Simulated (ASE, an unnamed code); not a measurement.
# Relaxing CsCa2Ta3O10 (P4/mmm) (64 atoms), part 2 of 3

Aim: bring CsCa2Ta3O10 (P4/mmm) (64 atoms) to a nearby minimum of the energy and see what moves.

unnamed code; Kohn-Sham DFT, PBEsol, PAW (set soft_2), plane waves.

The cell: 4 Cs, 8 Ca, 12 Ta and 40 O. Only the Γ point is sampled, in a cell whose shortest periodic width is 8 Å. Spin–orbit coupling is left out.

So far. Step 2 (Single point at the start): Neighbours are counted within 2.76 Å (O-Ta), 3.22 Å (O-Ca), 3.68 Å (O-Cs).

## 3. Cell and atoms relaxed

The cell is relaxed with the atoms, since the starting lattice needn't suit this functional.

input.yaml reads:

```yaml
crystal:
  lattice:
    - [7.7318, 0.0, 0.0]
    - [0.0, 7.7318, 0.0]
    - [0.0, 0.0, 15.2538]
  atoms:
    [... the 64 atom lines of step 2 ...]
kpoints:
  mp_grid: { grid: [1, 1, 1] }
hamiltonian:
  xc: pbesol
scf:
  occupations: { method: gaussian, width: 0.025 }
output:
  forces: true
relax:
  f_tol: 0.03
  max_steps: 200
  cell: {}
```

Started as:

```console
$ dft run input.yaml --threads 4 --pin off --max-ram 8192MiB --backend cpu --events-out ev --progress --plain --runs-dir out
```

Numbers of over 12 decimals in the logs are rounded to 6 here.

Output:

```text
[...]
Crystal: 64 atoms, lattice volume = 911.883 Å³
Basis set: ecut = 420 eV, 17855 PW (Γ), exchange–correlation on 108×108×216 points (8 copies of the dense FFT grid, shifted against one another)
Bands: 320, of which v1, the nominal top of the filled ones, is band 256 counted from 1 (255 counted from 0)
Symmetry: 1 space group operations
[...]
k-points: 1
[...]
SCF iter   1: F=—  HF=-176885.305146 eV  |F-HF|=—  |Δ(HF+E_count)|=         —  Δρ=1.48e-2  dr2=1.57e0  ethr=1.77e-3  ⟨swp⟩=7.0  Hψ=1468  notcnv=0  defer=36
[...]
SCF iter  11: F=-176884.903729 eV  HF=-176884.903729 eV  |F-HF|=2.49e-8  |Δ(HF+E_count)|=   9.51e-8  Δρ=2.67e-6  dr2=6.08e-8  ethr=1.95e-11  ⟨swp⟩=4.0  Hψ=975  notcnv=0
SCF 1 converged in 11 iterations: F = -176884.903729 eV  dr2 = 6.08e-8
[...]
relax step   1: F+E_penalty+E_count = -176884.90372893 eV  Δ(F+E_penalty+E_count) = +0.000e0 eV  max|allowed force component| = 6.107e0 eV/Å  Δτ_max = 0.0000 Å  P = +7.051 GPa  Ω = 911.883 Å³  (11 SCF iters, dr2 threshold 1.00e-7 eV, accepted)
[... from here on, the SCF cycles and remarks between the steps are left out ...]
relax step   2: F+E_penalty+E_count = -176888.47277899 eV  Δ(F+E_penalty+E_count) = -3.569e0 eV  max|allowed force component| = 1.872e0 eV/Å  Δτ_max = 0.1953 Å  P = -0.696 GPa  Ω = 923.888 Å³  energy of the carried Pulay correction = -4.074e-2 eV  (9 SCF iters, dr2 threshold 6.40e-6 eV, accepted)
relax step   3: F+E_penalty+E_count = -176889.18479449 eV  Δ(F+E_penalty+E_count) = -7.120e-1 eV  max|allowed force component| = 7.679e-1 eV/Å  Δτ_max = 0.1307 Å  P = -0.918 GPa  Ω = 931.408 Å³  energy of the carried Pulay correction = -6.599e-2 eV  (8 SCF iters, dr2 threshold 6.40e-6 eV, accepted)
relax step   4: F+E_penalty+E_count = -176889.92060331 eV  Δ(F+E_penalty+E_count) = -7.358e-1 eV  max|allowed force component| = 9.747e-1 eV/Å  Δτ_max = 0.2000 Å  P = -0.312 GPa  Ω = 922.404 Å³  energy of the carried Pulay correction = -3.574e-2 eV  (8 SCF iters, dr2 threshold 6.40e-6 eV, accepted)
relax step   5: F+E_penalty+E_count = -176890.44364400 eV  Δ(F+E_penalty+E_count) = -5.230e-1 eV  max|allowed force component| = 9.800e-1 eV/Å  Δτ_max = 0.1975 Å  P = -0.006 GPa  Ω = 917.013 Å³  energy of the carried Pulay correction = -1.748e-2 eV  (8 SCF iters, dr2 threshold 6.40e-6 eV, accepted)
relax step   6: F+E_penalty+E_count = -176891.06325350 eV  Δ(F+E_penalty+E_count) = -6.196e-1 eV  max|allowed force component| = 8.597e-1 eV/Å  Δτ_max = 0.1949 Å  P = +0.126 GPa  Ω = 912.881 Å³  energy of the carried Pulay correction = -3.408e-3 eV  (8 SCF iters, dr2 threshold 6.40e-6 eV, accepted)
relax step   7: F+E_penalty+E_count = -176891.60987262 eV  Δ(F+E_penalty+E_count) = -5.466e-1 eV  max|allowed force component| = 6.330e-1 eV/Å  Δτ_max = 0.2000 Å  P = +0.042 GPa  Ω = 909.066 Å³  energy of the carried Pulay correction = +9.638e-3 eV  (8 SCF iters, dr2 threshold 6.40e-6 eV, accepted)
relax step   8: F+E_penalty+E_count = -176892.10737149 eV  Δ(F+E_penalty+E_count) = -4.975e-1 eV  max|allowed force component| = 4.363e-1 eV/Å  Δτ_max = 0.1984 Å  P = -0.082 GPa  Ω = 905.960 Å³  energy of the carried Pulay correction = +2.030e-2 eV  (8 SCF iters, dr2 threshold 6.40e-6 eV, accepted)
relax step   9: F+E_penalty+E_count = -176892.51695495 eV  Δ(F+E_penalty+E_count) = -4.096e-1 eV  max|allowed force component| = 4.690e-1 eV/Å  Δτ_max = 0.2000 Å  P = -0.035 GPa  Ω = 904.324 Å³  energy of the carried Pulay correction = +2.593e-2 eV  (8 SCF iters, dr2 threshold 6.40e-6 eV, accepted)
relax step  10: F+E_penalty+E_count = -176892.75551443 eV  Δ(F+E_penalty+E_count) = -2.386e-1 eV  max|allowed force component| = 5.753e-1 eV/Å  Δτ_max = 0.1952 Å  P = -0.254 GPa  Ω = 904.009 Å³  energy of the carried Pulay correction = +2.702e-2 eV  (8 SCF iters, dr2 threshold 6.40e-6 eV, accepted)
relax step  11: F+E_penalty+E_count = -176892.92805035 eV  Δ(F+E_penalty+E_count) = -1.725e-1 eV  max|allowed force component| = 5.250e-1 eV/Å  Δτ_max = 0.1512 Å  P = -0.025 GPa  Ω = 902.252 Å³  energy of the carried Pulay correction = +3.308e-2 eV  (8 SCF iters, dr2 threshold 6.40e-6 eV, accepted)
relax step  12: F+E_penalty+E_count = -176893.18168107 eV  Δ(F+E_penalty+E_count) = -2.536e-1 eV  max|allowed force component| = 2.354e-1 eV/Å  Δτ_max = 0.1655 Å  P = +0.151 GPa  Ω = 899.316 Å³  energy of the carried Pulay correction = +4.323e-2 eV  (9 SCF iters, dr2 threshold 6.40e-6 eV, accepted)
relax step  13: F+E_penalty+E_count = -176893.31715605 eV  Δ(F+E_penalty+E_count) = -1.355e-1 eV  max|allowed force component| = 2.543e-1 eV/Å  Δτ_max = 0.2000 Å  P = +0.050 GPa  Ω = 899.969 Å³  energy of the carried Pulay correction = +4.097e-2 eV  (9 SCF iters, dr2 threshold 3.46e-6 eV, accepted)
relax step  14: F+E_penalty+E_count = -176893.33034095 eV  Δ(F+E_penalty+E_count) = -1.318e-2 eV  max|allowed force component| = 5.103e-1 eV/Å  Δτ_max = 0.2000 Å  P = +0.136 GPa  Ω = 903.289 Å³  energy of the carried Pulay correction = +2.950e-2 eV  (8 SCF iters, dr2 threshold 4.04e-6 eV, accepted)
relax step  15: F+E_penalty+E_count = -176893.38989918 eV  Δ(F+E_penalty+E_count) = -5.956e-2 eV  max|allowed force component| = 1.639e-1 eV/Å  Δτ_max = 0.0427 Å  P = -0.085 GPa  Ω = 904.111 Å³  energy of the carried Pulay correction = +2.666e-2 eV  (6 SCF iters, dr2 threshold 6.40e-6 eV, accepted)
relax step  16: F+E_penalty+E_count = -176893.47418354 eV  Δ(F+E_penalty+E_count) = -8.428e-2 eV  max|allowed force component| = 2.176e-1 eV/Å  Δτ_max = 0.2000 Å  P = +0.153 GPa  Ω = 903.139 Å³  energy of the carried Pulay correction = +3.002e-2 eV  (9 SCF iters, dr2 threshold 1.68e-6 eV, accepted)
relax step  17: F+E_penalty+E_count = -176893.47634134 eV  Δ(F+E_penalty+E_count) = -2.158e-3 eV  max|allowed force component| = 2.916e-1 eV/Å  Δτ_max = 0.0660 Å  P = +0.056 GPa  Ω = 904.471 Å³  energy of the carried Pulay correction = +2.543e-2 eV  (7 SCF iters, dr2 threshold 2.96e-6 eV, accepted)
relax step  18: F+E_penalty+E_count = -176893.54258242 eV  Δ(F+E_penalty+E_count) = -6.624e-2 eV  max|allowed force component| = 1.368e-1 eV/Å  Δτ_max = 0.2000 Å  P = -0.098 GPa  Ω = 904.858 Å³  energy of the carried Pulay correction = +2.409e-2 eV  (8 SCF iters, dr2 threshold 5.31e-6 eV, accepted)
relax step  19: F+E_penalty+E_count = -176893.55988490 eV  Δ(F+E_penalty+E_count) = -1.730e-2 eV  max|allowed force component| = 4.840e-2 eV/Å  Δτ_max = 0.0813 Å  P = -0.010 GPa  Ω = 904.480 Å³  energy of the carried Pulay correction = +2.540e-2 eV  (8 SCF iters, dr2 threshold 1.17e-6 eV, accepted)
relax step  20: F+E_penalty+E_count = -176893.56219085 eV  Δ(F+E_penalty+E_count) = -2.306e-3 eV  max|allowed force component| = 5.673e-2 eV/Å  Δτ_max = 0.0164 Å  P = +0.055 GPa  Ω = 904.155 Å³  energy of the carried Pulay correction = +2.651e-2 eV  (8 SCF iters, dr2 threshold 1.46e-7 eV, accepted)
relax step  21: F+E_penalty+E_count = -176893.56026670 eV  Δ(F+E_penalty+E_count) = +1.924e-3 eV  max|allowed force component| = 5.492e-2 eV/Å  Δτ_max = 0.0142 Å  P = +0.007 GPa  Ω = 904.808 Å³  energy of the carried Pulay correction = +2.426e-2 eV  (7 SCF iters, dr2 threshold 2.01e-7 eV, accepted)
relax step  22: F+E_penalty+E_count = -176893.56087387 eV  Δ(F+E_penalty+E_count) = -6.072e-4 eV  max|allowed force component| = 4.196e-2 eV/Å  Δτ_max = 0.0313 Å  P = +0.025 GPa  Ω = 904.545 Å³  energy of the carried Pulay correction = +2.517e-2 eV  (8 SCF iters, dr2 threshold 1.88e-7 eV, rejected (line search))
relax step  23: F+E_penalty+E_count = -176893.56132989 eV  Δ(F+E_penalty+E_count) = -1.063e-3 eV  max|allowed force component| = 3.176e-2 eV/Å  Δτ_max = 0.0156 Å  P = -0.003 GPa  Ω = 904.874 Å³  energy of the carried Pulay correction = +2.404e-2 eV  (11 SCF iters, accepted)
relax step  24: F+E_penalty+E_count = -176893.56379902 eV  Δ(F+E_penalty+E_count) = -2.469e-3 eV  max|allowed force component| = 6.893e-3 eV/Å  Δτ_max = 0.0226 Å  P = +0.007 GPa  Ω = 904.303 Å³  energy of the carried Pulay correction = +2.600e-2 eV  (9 SCF iters, dr2 threshold 6.31e-8 eV, accepted)
relax step  25: F+E_penalty+E_count = -176893.54450542 eV  Δ(F+E_penalty+E_count) = +1.929e-2 eV  max|allowed force component| = 6.940e-3 eV/Å  Δτ_max = 0.0000 Å  P = -0.021 GPa  Ω = 904.303 Å³  stress off target by 1.40e-1 GPa  SCF on the basis re-selected at this cell (its energy is not comparable with the rows above)  (7 SCF iters)
relax step  26: F+E_penalty+E_count = -176893.54445392 eV  Δ(F+E_penalty+E_count) = +5.151e-5 eV  max|allowed force component| = 1.140e-2 eV/Å  Δτ_max = 0.0142 Å  P = +0.016 GPa  Ω = 904.592 Å³  energy of the carried Pulay correction = -9.754e-4 eV  (8 SCF iters, dr2 threshold 4.89e-8 eV, accepted)
relax step  27: F+E_penalty+E_count = -176893.54527487 eV  Δ(F+E_penalty+E_count) = -8.210e-4 eV  max|allowed force component| = 1.143e-2 eV/Å  Δτ_max = 0.0000 Å  P = +0.017 GPa  Ω = 904.592 Å³  stress off target by 3.09e-2 GPa  SCF on the basis re-selected at this cell (its energy is not comparable with the rows above)  (5 SCF iters)
basis re-selected at this cell: Δ(F+E_penalty+E_count) = -8.210e-4 eV, ΔP = +0.002 GPa vs the last step (what re-selecting the basis moved, of the pressure what is left beyond the Pulay correction that the steps carried, after the strain that the cell walked since its last selection, [...]
SCF converged after 5 iterations
Free energy (F): -176893.545275 eV
[...]
Internal energy: -176893.545275 eV  (E = F + TS)
E sigma→0 (E₀):  -176893.545275 eV
Fermi energy:    9.048087 eV
[...]
--- Forces (eV/Å), atoms counted from 1 ---
  atom   1  Cs     0.00220182     0.00171220     0.00131945
  atom   2  Ca    -0.00241912    -0.00009279    -0.00337692
  atom   3  Ca    -0.00131312     0.00216371    -0.00044259
  atom   4  Ta    -0.00388409    -0.00929388    -0.00388926
  atom   5  Ta     0.00144387     0.00158178     0.00844145
  atom   6  Ta    -0.00163414    -0.00159584    -0.00672197
  atom   7  O     -0.00105268     0.00084038     0.00120500
  atom   8  O     -0.00235495     0.00044805    -0.00095436
  atom   9  O      0.00050771     0.00237331     0.00151247
  atom  10  O      0.00034884     0.00022685     0.00382285
  atom  11  O     -0.00032053    -0.00077676     0.00268735
  atom  12  O      0.00035392     0.00051011    -0.00279951
  atom  13  O     -0.00214171     0.00020717    -0.00878670
  atom  14  O      0.00353992     0.00150189     0.00601737
[...]
atom  63  O      0.00477780     0.00145258     0.00072064
  atom  64  O     -0.00046823     0.00134584     0.00381815
  max |Σ_I F_I| component: 6.50e-6 eV/Å
--- Stress (GPa, compression-positive) ---
        0.030792       0.000468      -0.001504
        0.000468       0.012695       0.001164
       -0.001504       0.001164       0.007743
  P = ⅓ Tr σ = 0.0171 GPa (0.171 kbar)
--- Relaxed structure (25 steps of the walk, 24 accepted, 2 SCFs on fresh bases) ---
  F+E_penalty+E_count = -176893.54527487 eV   max|allowed force component| = 1.143e-2 eV/Å   (the final SCF, on the basis selected at the relaxed cell)
  cell:  # Å, volume = 904.5920 Å³
    - [7.680824, -9.080667577523e-6, 0.000203871]
    - [-9.080667577523e-6, 7.589327, 0.019155]
    - [0.000402209, 0.037791, 15.518307]
  atoms:
    - { symbol: Cs, position: [0.252318, 0.278473, 0.494679] }
    - { symbol: Ca, position: [0.250515, 0.283029, 0.144441] }
    - { symbol: Ca, position: [0.261041, 0.256873, 0.862021] }
    - { symbol: Ta, position: [0.012287, -0.00715486, 1.001863] }
[...]
- { symbol: O, position: [0.739315, 0.454387, 1.037971] }
```

Run time: 6.4 min. Hardware: 4 threads of Arm Neoverse N1, shared host; peak memory 1.2 GiB.

Step by step (22 of 27):

| step | energy less that of the first step (eV) | largest force component (eV/Å) | pressure (GPa) | volume (Å³) |
| --- | --- | --- | --- | --- |
| 1 | 0.0000 | 6.1072 | 7.05 | 911.88 |
| 2 | -3.5690 | 1.8724 | -0.70 | 923.89 |
| 3 | -4.2811 | 0.7679 | -0.92 | 931.41 |
| 5 | -5.5399 | 0.9800 | -0.01 | 917.01 |
| 6 | -6.1595 | 0.8597 | 0.13 | 912.88 |
| 7 | -6.7061 | 0.6330 | 0.04 | 909.07 |
| 8 | -7.2036 | 0.4363 | -0.08 | 905.96 |
| 10 | -7.8518 | 0.5753 | -0.25 | 904.01 |
| 11 | -8.0243 | 0.5250 | -0.03 | 902.25 |
| 12 | -8.2780 | 0.2354 | 0.15 | 899.32 |
| 13 | -8.4134 | 0.2543 | 0.05 | 899.97 |
| 15 | -8.4862 | 0.1639 | -0.09 | 904.11 |
| 16 | -8.5705 | 0.2176 | 0.15 | 903.14 |
| 17 | -8.5726 | 0.2916 | 0.06 | 904.47 |
| 18 | -8.6389 | 0.1368 | -0.10 | 904.86 |
| 20 | -8.6585 | 0.0567 | 0.06 | 904.16 |
| 21 | -8.6565 | 0.0549 | 0.01 | 904.81 |
| 22 | -8.6571 | 0.0420 | 0.03 | 904.54 |
| 23 | -8.6576 | 0.0318 | 0.00 | 904.87 |
| 25* | -8.6408 | 0.0069 | -0.02 | 904.30 |
| 26 | -8.6407 | 0.0114 | 0.02 | 904.59 |
| 27* | -8.6415 | 0.0114 | 0.02 | 904.59 |

Relaxation steps marked * repeat the geometry before them on a plane-wave basis chosen anew for their cell, so energy and pressure can jump there. Other such steps can lie between the rows shown. Relaxation step 22 was tried and not accepted.

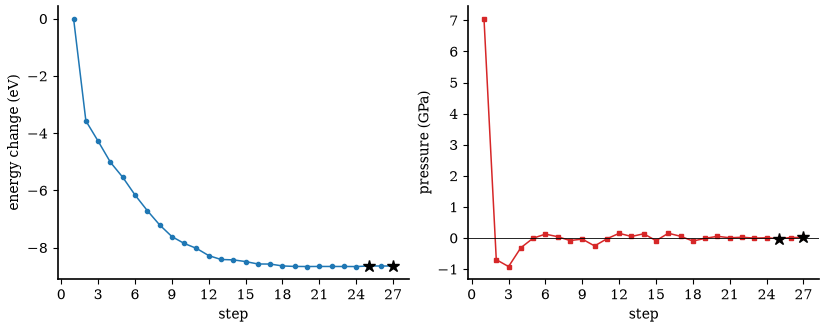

Energy and pressure along the relaxation. Stars mark steps on a basis chosen anew.

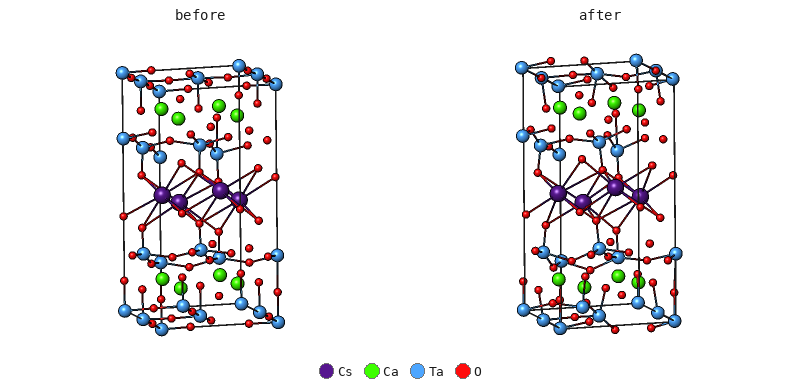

Before and after, at one scale.

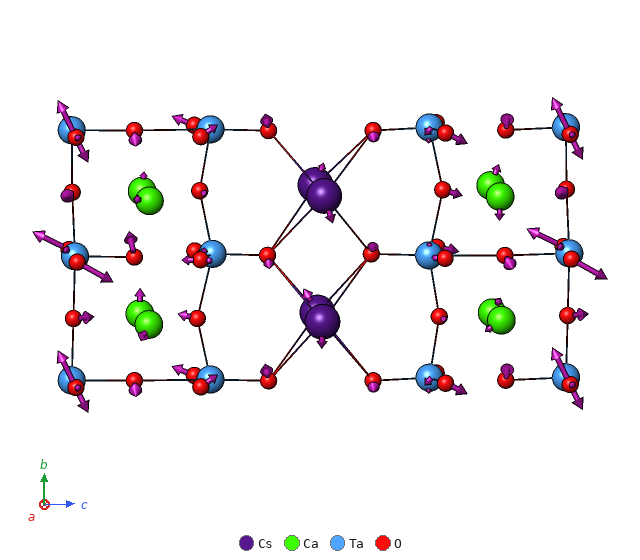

Displacements in the relaxation, exaggerated, measured against the changing cell; the longest in the cell stands for 0.83 Å. Drawn is a slice 4 Å thick, seen along the normal of the bc plane, with neighbouring cells across it.

| cell as run | before | after | change |
| --- | --- | --- | --- |
| a (Å) | 7.732 | 7.681 | -0.7 % |
| b (Å) | 7.732 | 7.589 | -1.8 % |
| c (Å) | 15.254 | 15.518 | +1.7 % |
| α (°) | 90.00 | 89.72 | -0.3 % |
| volume (Å³/atom) | 14.25 | 14.13 | -0.8 % |

The atoms that moved most (Å, as changes of fractional coordinates times the final cell):

| atom | dx | dy | dz | length |
| --- | --- | --- | --- | --- |
| O31 | -0.811 | -0.009 | -0.165 | 0.828 |
| O47 | -0.690 | 0.035 | 0.200 | 0.719 |
| O16 | -0.094 | -0.622 | 0.308 | 0.700 |
| O32 | -0.081 | 0.305 | -0.610 | 0.687 |
| O48 | -0.019 | 0.614 | -0.297 | 0.683 |
| O64 | -0.034 | -0.333 | 0.592 | 0.680 |
| O59 | -0.491 | 0.267 | -0.118 | 0.572 |
| O27 | 0.385 | 0.374 | -0.058 | 0.540 |

The relaxation changed the energy by -135 meV/atom, and atoms moved by 0.34 Å r.m.s., 0.83 Å at most.

## 4. Distances and neighbours after relaxation

Bonds before and after, by the cutoffs listed below:

| pair | bonds before | bonds after | mean before (Å) | mean after (Å) | spread before (Å) | spread after (Å) |
| --- | --- | --- | --- | --- | --- | --- |
| O-Ta | 72 | 72 | 1.972 | 2.023 | 0.159 | 0.193 |
| O-Ca | 96 | 74 | 2.748 | 2.550 | 0.164 | 0.197 |
| O-Cs | 32 | 32 | 3.187 | 3.177 | 0.067 | 0.230 |

Density 6.73 g/cm³, 14.13 Å³ an atom.

Pair distribution functions g(r), in bins of 0.2 Å:

| r (Å) | total | O-O | O-Ta | O-Ca | O-Cs | Ta-Ta | Ta-Ca |
| --- | --- | --- | --- | --- | --- | --- | --- |
| 1.70 | 0.45 | 0.00 | 1.91 | 0.00 | 0.00 | 0.00 | 0.00 |
| 1.90 | 1.66 | 0.00 | 7.11 | 0.00 | 0.00 | 0.00 | 0.00 |
| 2.10 | 0.83 | 0.00 | 3.56 | 0.00 | 0.00 | 0.00 | 0.00 |
| 2.30 | 0.70 | 0.00 | 0.00 | 4.49 | 0.00 | 0.00 | 0.00 |
| 2.50 | 0.96 | 0.00 | 0.95 | 4.69 | 0.00 | 0.00 | 0.00 |
| 2.70 | 2.23 | 4.71 | 0.00 | 2.48 | 0.00 | 0.00 | 0.00 |
| 2.90 | 1.25 | 2.77 | 0.00 | 1.07 | 0.00 | 0.00 | 0.00 |
| 3.10 | 0.95 | 1.17 | 0.00 | 0.24 | 5.80 | 0.00 | 0.00 |
| 3.30 | 0.77 | 0.48 | 0.00 | 1.23 | 0.00 | 0.00 | 8.35 |
| 3.50 | 0.87 | 0.44 | 0.12 | 0.75 | 1.41 | 0.00 | 8.83 |
| 3.70 | 0.57 | 0.26 | 0.23 | 0.17 | 0.00 | 3.58 | 2.84 |
| 3.90 | 1.05 | 1.26 | 0.88 | 0.00 | 0.58 | 4.67 | 0.00 |
| 4.10 | 0.68 | 0.43 | 2.15 | 0.00 | 0.00 | 0.00 | 0.00 |
| 4.30 | 1.80 | 1.31 | 3.38 | 0.48 | 1.46 | 2.12 | 0.00 |
| 4.50 | 1.40 | 0.85 | 1.95 | 2.47 | 1.77 | 0.00 | 0.00 |
| 4.70 | 1.12 | 1.12 | 0.61 | 3.46 | 0.00 | 0.00 | 0.00 |
| 4.90 | 0.73 | 0.85 | 0.44 | 1.89 | 0.00 | 0.00 | 0.00 |
| 5.10 | 0.97 | 1.63 | 0.64 | 0.87 | 0.00 | 0.00 | 0.00 |
| 5.30 | 0.63 | 0.98 | 0.31 | 0.48 | 0.00 | 2.08 | 0.00 |
| 5.50 | 1.00 | 1.33 | 1.04 | 0.37 | 0.60 | 2.03 | 0.00 |
| 5.70 | 1.48 | 1.40 | 2.12 | 0.77 | 1.68 | 2.73 | 0.00 |
| 5.90 | 1.03 | 0.71 | 1.41 | 0.97 | 2.07 | 2.06 | 0.00 |
| 6.10 | 0.92 | 1.21 | 0.59 | 0.86 | 1.45 | 0.00 | 0.99 |
| 6.30 | 0.86 | 0.56 | 0.91 | 0.88 | 1.49 | 0.00 | 3.76 |
| 6.50 | 0.91 | 0.71 | 0.50 | 0.72 | 1.71 | 0.00 | 5.64 |
| 6.70 | 0.80 | 0.88 | 0.43 | 0.40 | 0.91 | 0.00 | 1.28 |
| 6.90 | 1.17 | 0.82 | 1.48 | 1.27 | 0.66 | 3.16 | 0.46 |
| 7.10 | 1.42 | 1.54 | 0.86 | 2.33 | 0.54 | 0.61 | 1.49 |

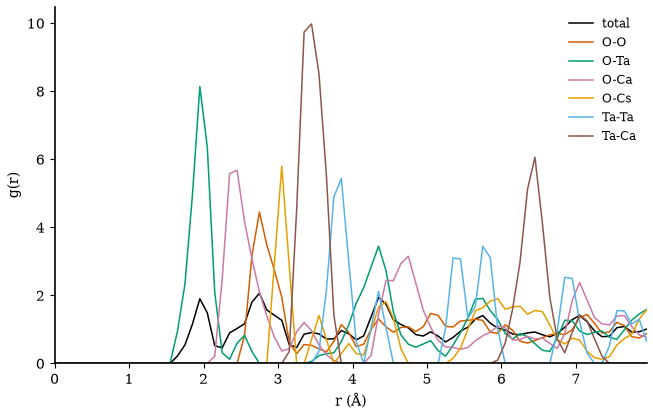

Pair distribution functions, lightly smoothed.

Bonds by pair of elements; cutoffs follow the first minimum of g(r), held within bounds set by covalent radii, and pairs that aren't listed don't count as bonded:

| pair A-B | cutoff (Å) | bonds | mean length (Å) | spread (Å) | shortest (Å) | B about A | A about B |
| --- | --- | --- | --- | --- | --- | --- | --- |
| O-Ta | 2.76 | 72 | 2.02 | 0.193 | 1.78 | 1.8 | 6 |
| O-Ca | 3.12 | 74 | 2.55 | 0.197 | 2.28 | 1.85 | 9.25 |
| O-Cs | 3.63 | 32 | 3.18 | 0.23 | 3.01 | 0.8 | 8 |

How many atoms have how many bonded neighbours:

| element | mean | 4 | 5 | 6 | 8 | 9 | 11 |
| --- | --- | --- | --- | --- | --- | --- | --- |
| Ca | 9.25 | 0 | 0 | 0 | 2 | 4 | 2 |
| Cs | 8 | 0 | 0 | 0 | 4 | 0 | 0 |
| O | 4.45 | 22 | 18 | 0 | 0 | 0 | 0 |
| Ta | 6 | 0 | 0 | 12 | 0 | 0 | 0 |

Bond angles (no mean is given where the spread exceeds 20°):

| angle | count | mean (°) | spread (°) |
| --- | --- | --- | --- |
| O-Ta-O | 180 | - | - |
| Ca-O-Ta | 148 | 96.5 | 8.6 |
| O-Cs-O | 112 | - | - |
| Ca-O-Ca | 52 | - | - |

Bond length by coordination (bonds to H left out):

| element | coordination | atoms | mean bond length (Å) |
| --- | --- | --- | --- |
| Ca | 8 | 2 | 2.46 |
| Ca | 9 | 4 | 2.52 |
| Ca | 11 | 2 | 2.66 |
| O | 4 | 22 | 2.26 |
| O | 5 | 18 | 2.64 |

First main peaks of g(r), for some of the pairs, lie near 2.77 Å (O-O), 1.97 Å (O-Ta), 2.40 Å (O-Ca), 3.05 Å (O-Cs), 3.81 Å (Ta-Ta) and 3.41 Å (Ta-Ca). Counting bonds as in the table, 50 % of Ca atoms have 9, all Cs atoms have 8, 55 % of O atoms have 4 and all Ta atoms have 6 bonded neighbours.

[end of part 2 of 3]

[Logs are printed without paths, hosts, clocks, repeated set-up lines and the standing remarks that a program may print on its own settings, such as how far it seeks lower states.]

[Hosts, paths, dates, database ids (printed as entryN), source tags and the programs' standing remarks are cut or masked in the printed files.]
